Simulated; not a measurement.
Single-point calculation, with input and output: C₂H₅BN (charge +1)

C₂H₅BN, charge +1, computed with RHF-CCSD(T), frozen core/def2-TZVPP.

The geometry comes from this level: PBE0-D4/def2-TZVP.

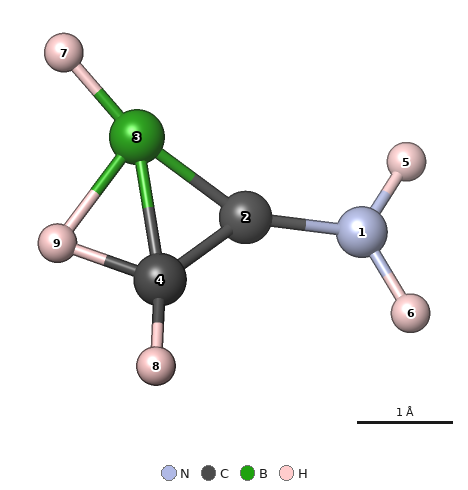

**Figure 1.** The structure as given in the input (ball-and-stick view, seen at a tilt; atoms are numbered from 1 in the order of the input). Bond lengths as drawn: B–C 1.46 to 1.59 Å, B–H 1.18 to 1.45 Å, C–C 1.38 Å, C–H 1.09 to 1.15 Å, C–N 1.30 Å and H–N 1.01 Å.

**The input**
```yaml
crystal:
  periodic: [false, false, false]
  atoms:
    - {symbol: N, position_ang: [-0.675849, 1.618990, -0.796131]}
    - {symbol: C, position_ang: [-0.110681, 0.591645, -0.239727]}
    - {symbol: B, position_ang: [0.848116, -0.511483, -0.258263]}
    - {symbol: C, position_ang: [-0.431217, -0.379749, 0.679850]}
    - {symbol: H, position_ang: [-0.235142, 2.085075, -1.574092]}
    - {symbol: H, position_ang: [-1.557323, 1.987129, -0.470247]}
    - {symbol: H, position_ang: [1.805168, -1.157728, -0.481784]}
    - {symbol: H, position_ang: [-1.270519, -0.645857, 1.314187]}
    - {symbol: H, position_ang: [0.469190, -0.989417, 1.053441]}
basis:
  gaussian: {orbitals: def2-TZVPP}
total_charge: 1
correlation: {method: ccsd_t}
```

Launched with:
```bash
dft run in.yaml --threads 2 --pin off --events-out ev --progress --plain --max-ram 4352MiB
```

**What the program printed**
```
Functional definition: HF
  name "HF"
  cite "Fock, Z. Phys. 61, 126 (1930) doi:10.1007/BF01340294"
  parent pbe
  exchange = exact_x
  correlation = 0
1143 factors; integrals over basis functions are off by at most 1.2e-3 eV
mean field evaluation 1: about -4280.9639 eV, gradient 4.8e1 eV
mean field evaluation 2: about -4280.9708 eV, gradient 4.8e1 eV
mean field evaluation 4: about -4286.3904 eV, gradient 3.7e0 eV
mean field evaluation 8: about -4286.4426 eV, gradient 5.1e-4 eV
mean field evaluation 16: about -4286.4369 eV, gradient 2.7e-1 eV
mean field -4286.44257574 eV, -157.5238592032 hartree, gradient 3.0e-6 eV, S^2 0.000000; 0 other end points of the search recorded, 0 dependent functions left out
4 core orbitals not correlated: weight in the atoms' cores, before any rotation towards them, 1.000 or more for the frozen orbitals, at most 0.000 for the correlated occupied ones
reference -4286.44257574 eV, -157.5238592032 hartree; 10, 10 occupied and 180, 180 virtual orbitals, 1143 factors
second order -16.55318316 eV of doubles, -0.00000000 eV of singles
cycle   1  -16.79545450 eV  change   -2.4e-1 eV  update   8.7e-2
cycle   2  -17.20575610 eV  change   -4.1e-1 eV  update   2.6e-2
cycle   3  -17.29165632 eV  change   -8.6e-2 eV  update   1.4e-2
cycle   4  -17.28329090 eV  change    8.4e-3 eV  update   4.0e-3
cycle   5  -17.28283304 eV  change    4.6e-4 eV  update   2.2e-3
cycle   6  -17.28342250 eV  change   -5.9e-4 eV  update   6.6e-4
cycle   7  -17.28314145 eV  change    2.8e-4 eV  update   2.8e-4
cycle   8  -17.28315280 eV  change   -1.1e-5 eV  update   9.7e-5
cycle   9  -17.28317946 eV  change   -2.7e-5 eV  update   3.3e-5
cycle  10  -17.28317045 eV  change    9.0e-6 eV  update   1.3e-5
```

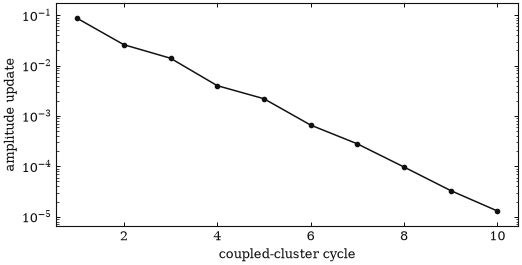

**Figure 2.** Convergence of the coupled-cluster equations: amplitude update against the coupled-cluster cycle. The residual falls at every step.

```
perturbative correction -0.79419548 eV, -0.0291861456 hartree
Total energy: -4304.51994167 eV, -158.1881901480 hartree
```

**Key numbers**

| quantity | value |
| --- | --- |
| outcome | converged |
| total energy | −4304.5199 eV |
| mean-field energy | −4286.4426 eV |
| CCSD correlation | −17.2832 eV |
| (T) correction | −0.7942 eV |
| T1 diagnostic | 0.013 |
| SCF solution under orbital rotations | stable |
| hardware | 2 threads of Arm Neoverse V2, 23 GiB of memory available, shared host |
| wall time | 45 s (CPU time 89 s) |
| peak memory | 2.3 GiB |
